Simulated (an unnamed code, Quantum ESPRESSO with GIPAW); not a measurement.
## LaF3 (Fluocerite-(La)): NMR parameters from first principles

Aim: the magnetic shielding tensor of every site in LaF3 (Fluocerite-(La)) and the field gradients at its nuclei.

Solid-state NMR of this phase has given these values. 139La quadrupolar coupling 15.9 MHz, 139La asymmetry η_Q 0.82, 139La quadrupolar coupling 16 MHz and 139La asymmetry η_Q 0.81, in “NMR parameters in alkali, alkaline earth and rare earth fluorides from first principle calculations” (2011; arXiv:1105.1645), quoting earlier work. Signs of C_Q are not measured. The 19F shift of F(3) is -23.6 ppm against CFCl3, in “NMR parameters in alkali, alkaline earth and rare earth fluorides from first principle calculations” (2011; arXiv:1105.1645). The 19F shift of F(2) is 25.3 ppm against CFCl3, in “NMR parameters in alkali, alkaline earth and rare earth fluorides from first principle calculations” (2011; arXiv:1105.1645). The 19F shift of F(1) is 16.9 ppm against CFCl3, in “NMR parameters in alkali, alkaline earth and rare earth fluorides from first principle calculations” (2011; arXiv:1105.1645).

Program: Quantum ESPRESSO with GIPAW 8.0dev (patched build). Level of theory: DFT, PBEsol, plane-wave PAW (pslibrary 1.0.0 recipes), scalar-relativistic, GIPAW; a patched development version of the program. Results are calculated unless marked as measured.

## 1. Set-up

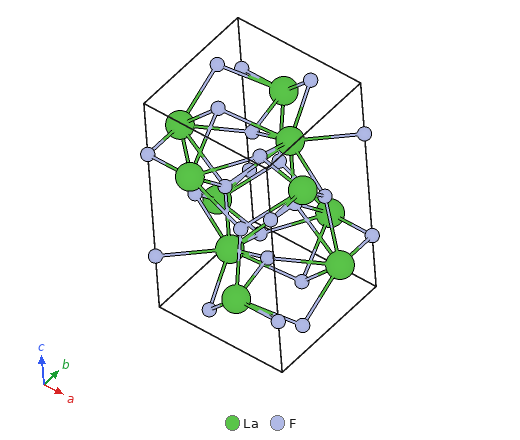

Start, viewed slightly off an axis; lanthanum green, fluorine light blue. Some periodic images of atoms are drawn too.

The cell is an entry of the Crystallography Open Database.

This structure had its atoms relaxed beforehand (DFT, PBEsol, plane-wave PAW, default files (PAW set soft_2), scalar-relativistic, the unnamed code), starting from the database entry, since shieldings follow bond lengths closely.

## 2. The SCF step

The shielding is a linear response of the occupied states, which this run provides. It is converged far beyond what an energy needs, since the response uses the wavefunctions themselves. No empty states are asked for: the response is solved without them. The mesh has a spacing of 0.43 Å⁻¹ at most. The PAW files were made with ld1.x from the pslibrary 1.0.0 recipes, with GIPAW reconstruction switched on (the recipe of F slightly mended, as the packaged one fails to give a sound file).

scf.in

```
&control
  calculation = 'scf'
  prefix = 'x'
  outdir = './tmp/'
  pseudo_dir = './'
/
&system
  ibrav = 0
  nat = 24
  ntyp = 2
  ecutwfc = 85
  ecutrho = 540
  nbnd = 96
/
&electrons
  conv_thr = 1.0d-10
  mixing_beta = 0.7
  electron_maxstep = 100
/
ATOMIC_SPECIES
  La 138.905 La.pbesol-spfn-kjpaw_psl.1.0.0-gipaw.UPF
  F 18.998 F.pbesol-n-kjpaw_psl.1.0.0-gipaw.UPF
CELL_PARAMETERS angstrom
  7.19000000 0.00000000 0.00000000
  -3.59500000 6.22672265 0.00000000
  0.00000000 0.00000000 7.36700000
ATOMIC_POSITIONS crystal
  La 0.65690805 0.65690805 0.75000000
  La 0.00000000 0.34309195 0.75000000
  La 0.34309195 0.00000000 0.75000000
  La 0.34309195 0.34309195 0.25000000
  La -0.00000000 0.65690805 0.25000000
  La 0.65690805 0.00000000 0.25000000
  F 0.00000000 0.00000000 0.75000000
  F 0.00000000 0.00000000 0.25000000
  F 0.33333333 0.66666667 0.68534361
  F 0.66666667 0.33333333 0.81465639
  F 0.66666667 0.33333333 0.31465639
  F 0.33333333 0.66666667 0.18534361
  F 0.37073058 0.31054150 0.58033681
  F 0.68945850 0.06018908 0.58033681
  F 0.93981092 0.62926942 0.58033681
  F 0.31054150 0.37073058 0.91966319
  F 0.06018908 0.68945850 0.91966319
  F 0.62926942 0.93981092 0.91966319
  F 0.62926942 0.68945850 0.41966319
  F 0.31054150 0.93981092 0.41966319
  F 0.06018908 0.37073058 0.41966319
  F 0.68945850 0.62926942 0.08033681
  F 0.93981092 0.31054150 0.08033681
  F 0.37073058 0.06018908 0.08033681
K_POINTS automatic
  3 3 2 0 0 0
```

Launch:

```console
mpirun -np 8 pw.x -nk 4 -in scf.in > scf.out
```

The program printed:

```text
using ibrav=0 with symmetry is DISCOURAGED, use correct ibrav instead

     bravais-lattice index     =            0
     lattice parameter (alat)  =      13.5871  a.u.
     unit-cell volume          =    2225.7464 (a.u.)^3
     number of atoms/cell      =           24
     number of atomic types    =            2
     number of electrons       =       192.00
     number of Kohn-Sham states=           96
     kinetic-energy cutoff     =      85.0000  Ry
     charge density cutoff     =     540.0000  Ry
     scf convergence threshold =      1.0E-10
     mixing beta               =       0.7000
     number of iterations used =            8  plain     mixing
     Exchange-correlation= SLA-PW-PSX-PSC
                           (   1   4  10   8   0   0   0)
[...]
La               11.00   138.90500     La( 1.00)
     F                 7.00    18.99800     F ( 1.00)

     12 Sym. Ops., with inversion, found ( 6 have fractional translation)
[...]
number of k points=     6
[...]
Dense  grid:   471559 G-vectors     FFT dimensions: ( 108, 108, 108)

     Smooth grid:   235419 G-vectors     FFT dimensions: (  80,  80,  90)

     Check: negative core charge=   -0.000002

     Initial potential from superposition of free atoms

     starting charge     191.8365, renormalised to     192.0000
     Starting wfcs are  192 randomized atomic wfcs

     Self-consistent Calculation

     iteration #  1     ecut=    85.00 Ry     beta= 0.70
     Davidson diagonalization with overlap
     ethr =  1.00E-02,  avg # of iterations =  1.0

     total energy              =   -3770.90602593 Ry
     estimated scf accuracy    <       2.66999019 Ry

     iteration #  2     ecut=    85.00 Ry     beta= 0.70
     Davidson diagonalization with overlap
     ethr =  1.39E-03,  avg # of iterations =  3.0

     total energy              =   -3771.64401471 Ry
     estimated scf accuracy    <       2.97003987 Ry

     iteration #  3     ecut=    85.00 Ry     beta= 0.70
     Davidson diagonalization with overlap
     ethr =  1.39E-03,  avg # of iterations =  2.0

     total energy              =   -3772.15717117 Ry
     estimated scf accuracy    <       0.03299653 Ry

[...]
total energy              =   -3772.19353402 Ry
[...]
iteration # 14     ecut=    85.00 Ry     beta= 0.70
     Davidson diagonalization with overlap
     ethr =  1.00E-13,  avg # of iterations =  4.5

     total energy              =   -3772.19353402 Ry
     estimated scf accuracy    <          1.3E-10 Ry

     iteration # 15     ecut=    85.00 Ry     beta= 0.70
     Davidson diagonalization with overlap
     ethr =  1.00E-13,  avg # of iterations =  2.7

     End of self-consistent calculation
     [one-electron energies left out]

!    total energy              =   -3772.19353402 Ry
     total all-electron energy =   -105472.442619 Ry
     estimated scf accuracy    <          2.0E-12 Ry

     The total energy is the sum of the following terms:
     one-electron contribution =    -332.51808350 Ry
     hartree contribution      =     305.22562536 Ry
     xc contribution           =    -604.32194603 Ry
     ewald contribution        =    -981.12379708 Ry
     one-center paw contrib.   =   -2159.45533277 Ry

     convergence has been achieved in  15 iterations
[...]
JOB DONE.
```

Wall time 3.4 min (8 MPI ranks of Arm Neoverse V2, shared host); peak memory 6.6 GiB; 27 min of CPU time.

It converged in 15 cycles to an estimated accuracy of 2e-12 Ry, on 6 irreducible k-points.

## 3. Shieldings

The job finds the current that a weak uniform field induces (applied as a long wave, q_gipaw) and the field that this current makes at each nucleus. On atoms with p or d valence electrons much of the paramagnetic part arises close to the nucleus, where the PAW partial waves rebuild the true states. pawproj makes the reconstruction use the PAW data sets' own projectors.

nmr.in

```
&inputgipaw
  job = 'nmr'
  prefix = 'x'
  tmp_dir = './tmp/'
  restart_mode = 'from_scratch'
  verbosity = 'low'
  q_gipaw = 0.01
  spline_ps = .true.
  conv_threshold = 1.0d-14
  use_nmr_macroscopic_shape = .false.
  pawproj(1) = .true.
  pawproj(2) = .true.
/
```

Launch:

```console
mpirun -np 8 gipaw.x -in nmr.in > nmr.out
```

The program printed:

```text
[banner, memory and clock lines left out]
[a note of our patched build left out]

     Parallelizing q-star over 1 images

     IMPORTANT: XC functional enforced from input :
     Exchange-correlation= PBESOL
                           (   1   4  10   8   0   0   0)
     Any further DFT definition will be discarded
     Please, verify this is what you really want

     Check: negative core charge=   -0.000002
[...]
projs nearly linearly dependent: l=0  n1,n2= 1, 2  s=  0.99388769
[...]
WARNING: some symmetry operations do not permute x, y and z, so the susceptibility and the shape term are
     wrong: all shieldings move alike (in wurtzite BN nosym gave 13 and 6 ppm more at 3 and 6 points an axis).
     Run pw.x with nosym, and raise the mesh until the susceptibility stays

     alpha_pv=     57.2058 eV

     spline_ps is .false., expect some extrapolation errors

     q-space interpolation up to   102.00 Rydberg

     GIPAW job: nmr
     NMR macroscopic correction: no
[...]
Computing the magnetic susceptibility     isolve=0    ethr=  0.1000E-13
     Starting from scratch
     k-point #    1 of     6      pool #  1    cpu time:       3.4
[...]
End of magnetic susceptibility calculation

     f-sum rule (1st term):
          -182.0001          0.0000          0.0000
             0.0000       -182.0001          0.0000
             0.0000          0.0000       -182.0650

     f-sum rule (2nd term):
            -6.1726          0.0000          0.0000
             0.0000         -6.1726          0.0000
             0.0000          0.0000         -6.1958

     f-sum rule (should be  -188.1724):
          -188.1727          0.0000          0.0000
             0.0000       -188.1727          0.0000
             0.0000          0.0000       -188.2608

[... susceptibilities left out ...]
     Contributions to the NMR chemical shifts: -------------------------------

     Macroscopic shape contribution in ppm:                    0.00
             0.0000          0.0000          0.0000
             0.0000          0.0000          0.0000
             0.0000          0.0000          0.0000

     Core contribution in ppm:

     Atom  1  La  pos: (  0.328454  0.568899  0.768463)  core sigma:        6274.01
     Atom  2  La  pos: ( -0.171546  0.297126  0.768463)  core sigma:        6274.01
     Atom  3  La  pos: (  0.343092  0.000000  0.768463)  core sigma:        6274.01
     Atom  4  La  pos: (  0.171546  0.297126  0.256154)  core sigma:        6274.01
     Atom  5  La  pos: ( -0.328454  0.568899  0.256154)  core sigma:        6274.01
     Atom  6  La  pos: (  0.656908  0.000000  0.256154)  core sigma:        6274.01
     Atom  7  F   pos: (  0.000000  0.000000  0.768463)  core sigma:         305.83
     Atom  8  F   pos: (  0.000000  0.000000  0.256154)  core sigma:         305.83
     Atom  9  F   pos: ( -0.000000  0.577350  0.702215)  core sigma:         305.83
     Atom 10  F   pos: (  0.500000  0.288675  0.834711)  core sigma:         305.83
     Atom 11  F   pos: (  0.500000  0.288675  0.322402)  core sigma:         305.83
     Atom 12  F   pos: ( -0.000000  0.577350  0.189906)  core sigma:         305.83
     Atom 13  F   pos: (  0.215460  0.268937  0.594623)  core sigma:         305.83
     Atom 14  F   pos: (  0.659364  0.052125  0.594623)  core sigma:         305.83
     Atom 15  F   pos: (  0.625176  0.544963  0.594623)  core sigma:         305.83
     Atom 16  F   pos: (  0.125176  0.321062  0.942303)  core sigma:         305.83
[...]
Atom 23  F   pos: (  0.784540  0.268937  0.082315)  core sigma:         305.83
     Atom 24  F   pos: (  0.340636  0.052125  0.082315)  core sigma:         305.83

     Bare contribution in ppm:

     Atom  1  La  pos: (  0.328454  0.568899  0.768463)  bare sigma:          44.35
[...]
Atom  2  La  pos: ( -0.171546  0.297126  0.768463)  bare sigma:          44.35
[...]
Atom  3  La  pos: (  0.343092  0.000000  0.768463)  bare sigma:          44.35
[...]
Atom  4  La  pos: (  0.171546  0.297126  0.256154)  bare sigma:          44.35
[...]
Atom  5  La  pos: ( -0.328454  0.568899  0.256154)  bare sigma:          44.35
[...]
Atom  6  La  pos: (  0.656908  0.000000  0.256154)  bare sigma:          44.35
[...]
Atom  7  F   pos: (  0.000000  0.000000  0.768463)  bare sigma:          39.42
[...]
Atom  8  F   pos: (  0.000000  0.000000  0.256154)  bare sigma:          39.42
[...]
Atom  9  F   pos: ( -0.000000  0.577350  0.702215)  bare sigma:          35.90
[...]
Atom 10  F   pos: (  0.500000  0.288675  0.834711)  bare sigma:          35.90
[...]
Atom 11  F   pos: (  0.500000  0.288675  0.322402)  bare sigma:          35.90
[...]
Atom 12  F   pos: ( -0.000000  0.577350  0.189906)  bare sigma:          35.90
[...]
Atom 13  F   pos: (  0.215460  0.268937  0.594623)  bare sigma:          47.23
[...]
Atom 14  F   pos: (  0.659364  0.052125  0.594623)  bare sigma:          47.23
[...]
Atom 13  F   pos: (  0.215460  0.268937  0.594623)  para_oo sigma:          -0.14
[...]
Atom 14  F   pos: (  0.659364  0.052125  0.594623)  para_oo sigma:          -0.14
[...]
Atom 15  F   pos: (  0.625176  0.544963  0.594623)  para_oo sigma:          -0.14
[...]
Atom 16  F   pos: (  0.125176  0.321062  0.942303)  para_oo sigma:          -0.14
[...]
Atom 23  F   pos: (  0.784540  0.268937  0.082315)  para_oo sigma:          -0.14
[...]
Atom 24  F   pos: (  0.340636  0.052125  0.082315)  para_oo sigma:          -0.14
[...]
Paramagnetic US L_R Q_R contribution in ppm:

     Atom  1  La  pos: (  0.328454  0.568899  0.768463)  para_lq sigma:        2390.33
[...]
Atom  2  La  pos: ( -0.171546  0.297126  0.768463)  para_lq sigma:        2390.33
[...]
Atom  3  La  pos: (  0.343092  0.000000  0.768463)  para_lq sigma:        2390.33
[...]
Atom  4  La  pos: (  0.171546  0.297126  0.256154)  para_lq sigma:        2390.33
[...]
Atom  5  La  pos: ( -0.328454  0.568899  0.256154)  para_lq sigma:        2390.33
[...]
Atom  6  La  pos: (  0.656908  0.000000  0.256154)  para_lq sigma:        2390.33
[...]
Atom  7  F   pos: (  0.000000  0.000000  0.768463)  para_lq sigma:        -323.23
[...]
Atom  8  F   pos: (  0.000000  0.000000  0.256154)  para_lq sigma:        -323.23
[...]
Atom  9  F   pos: ( -0.000000  0.577350  0.702215)  para_lq sigma:        -322.32
[...]
Atom 10  F   pos: (  0.500000  0.288675  0.834711)  para_lq sigma:        -322.32
[...]
Atom 11  F   pos: (  0.500000  0.288675  0.322402)  para_lq sigma:        -322.32
[...]
Atom 12  F   pos: ( -0.000000  0.577350  0.189906)  para_lq sigma:        -322.32
[...]
Atom 13  F   pos: (  0.215460  0.268937  0.594623)  para_lq sigma:        -325.13
[...]
Atom 14  F   pos: (  0.659364  0.052125  0.594623)  para_lq sigma:        -325.13
[...]
Atom 15  F   pos: (  0.625176  0.544963  0.594623)  para_lq sigma:        -325.13
[...]
Atom 16  F   pos: (  0.125176  0.321062  0.942303)  para_lq sigma:        -325.13
[...]
Atom 23  F   pos: (  0.784540  0.268937  0.082315)  para_lq sigma:        -325.13
[...]
Atom 24  F   pos: (  0.340636  0.052125  0.082315)  para_lq sigma:        -325.13
[...]
Total NMR chemical shifts in ppm: ---------------------------------------
     (adopting the Simpson convention for anisotropy and asymmetry)-----------

     Atom  1  La  pos: (  0.328454  0.568899  0.768463)  Total sigma:        4566.33
          4556.4388        -16.7425         -0.7068
           -16.7425       4537.1062          0.4081
           -15.0972          8.7164       4605.4596

     La      1    anisotropy:     61.71    eta:    0.8910
[...]
Atom  2  La  pos: ( -0.171546  0.297126  0.768463)  Total sigma:        4566.33
[... its tensor is left out ...]
     Atom  3  La  pos: (  0.343092  0.000000  0.768463)  Total sigma:        4566.33
[... its tensor is left out ...]
     Atom  4  La  pos: (  0.171546  0.297126  0.256154)  Total sigma:        4566.33
[... its tensor is left out ...]
     Atom  5  La  pos: ( -0.328454  0.568899  0.256154)  Total sigma:        4566.33
[... its tensor is left out ...]
     Atom  6  La  pos: (  0.656908  0.000000  0.256154)  Total sigma:        4566.33
[... its tensor is left out ...]
     Atom  7  F   pos: (  0.000000  0.000000  0.768463)  Total sigma:          29.04
            74.5011         -0.0000         -0.0000
             0.0000         74.5011          0.0000
             0.0000          0.0000        -61.8769

     F       7    anisotropy:   -136.38    eta:    0.0000
[...]
Atom  8  F   pos: (  0.000000  0.000000  0.256154)  Total sigma:          29.04
[... its tensor is left out ...]
     Atom  9  F   pos: ( -0.000000  0.577350  0.702215)  Total sigma:          10.32
            62.6808         -1.0855          0.0000
             1.0855         62.6808         -0.0000
            -0.0000         -0.0000        -94.3942

     F       9    anisotropy:   -157.08    eta:    0.0000
[...]
Atom 10  F   pos: (  0.500000  0.288675  0.834711)  Total sigma:          10.32
[... its tensor is left out ...]
     Atom 11  F   pos: (  0.500000  0.288675  0.322402)  Total sigma:          10.32
[... its tensor is left out ...]
     Atom 12  F   pos: ( -0.000000  0.577350  0.189906)  Total sigma:          10.32
[... its tensor is left out ...]
     Atom 13  F   pos: (  0.215460  0.268937  0.594623)  Total sigma:          71.08
           -12.8963        -24.9378         29.9263
           -25.5186         74.8216        -38.3758
            33.6422        -37.2748        151.3048

     F      13    anisotropy:    155.87    eta:    0.8006
[...]
Atom 14  F   pos: (  0.659364  0.052125  0.594623)  Total sigma:          71.08
[... its tensor is left out ...]
     Atom 15  F   pos: (  0.625176  0.544963  0.594623)  Total sigma:          71.08
[... its tensor is left out ...]
     Atom 16  F   pos: (  0.125176  0.321062  0.942303)  Total sigma:          71.08
[... its tensor is left out ...]
     Atom 17  F   pos: ( -0.284540  0.597089  0.942303)  Total sigma:          71.08
[... its tensor is left out ...]
     Atom 18  F   pos: (  0.159364  0.813900  0.942303)  Total sigma:          71.08
[... its tensor is left out ...]
     Atom 19  F   pos: (  0.284540  0.597089  0.429994)  Total sigma:          71.08
[... its tensor is left out ...]
     Atom 20  F   pos: ( -0.159364  0.813900  0.429994)  Total sigma:          71.08
[... its tensor is left out ...]
     Atom 21  F   pos: ( -0.125176  0.321062  0.429994)  Total sigma:          71.08
[... its tensor is left out ...]
     Atom 22  F   pos: (  0.374824  0.544963  0.082315)  Total sigma:          71.08
[... its tensor is left out ...]
     Atom 23  F   pos: (  0.784540  0.268937  0.082315)  Total sigma:          71.08
[... its tensor is left out ...]
     Atom 24  F   pos: (  0.340636  0.052125  0.082315)  Total sigma:          71.08
[... its tensor is left out ...]
```

The job ended after 34 min (8 MPI ranks; peak memory 4.6 GiB).

The f-sum rule is met to 0.088 of 188.2 (0.05 %). Converged shieldings require that this miss be small, but a small miss does not prove them. gipaw.x warns that with these symmetry operations the susceptibility and the shape term are unreliable; the other terms are not touched.

From the symmetric part of each tensor, with principal values σ11 ≤ σ22 ≤ σ33: σ_iso is their mean, the span is σ33 − σ11 and the skew 3(σ_iso − σ22)/span. (gipaw.x prints an anisotropy in another convention.)

```
site  atom no.  atoms in cell  σ_iso (ppm)  span (ppm)   skew
  La         1              6         4566          80   0.08
F(1)         7              2         29.0       136.4  -1.00
F(2)         9              4         10.3       157.1  -1.00
F(3)        13             12         71.1       197.5   0.16
```

The macroscopic shape term is switched off. For a spherical sample the valence susceptibility of this run would add about 6 ppm to every site, a rough estimate, since the susceptibility converges slowly and lacks part of the PAW terms, above all in hexagonal and trigonal cells. Differences within the crystal don't depend on it, but shieldings of different compounds can't be compared to better than a few ppm without it.

An axis of order three or more runs through F(1) and F(2), so two principal values coincide and the skew is ±1. In this run the largest span is that of F(3) (site symmetry 1), with principal values -22.5, 60.7 and 175.0 ppm.

[end of part 1 of 2]

[Banner, clock, file and message-heading lines were taken out of the pw.x and gipaw.x logs.]

[Logs are printed without paths, hosts, clocks, repeated set-up lines and the standing remarks that a program may print on its own settings, such as how far it seeks lower states.]

[Hosts, paths, dates, database ids (printed as entryN), source tags and the programs' standing remarks are cut or masked in the printed files.]

[Where no reference line passes its bar on scatter, no shift is given, so a measured shift of this compound may stand uncompared.]
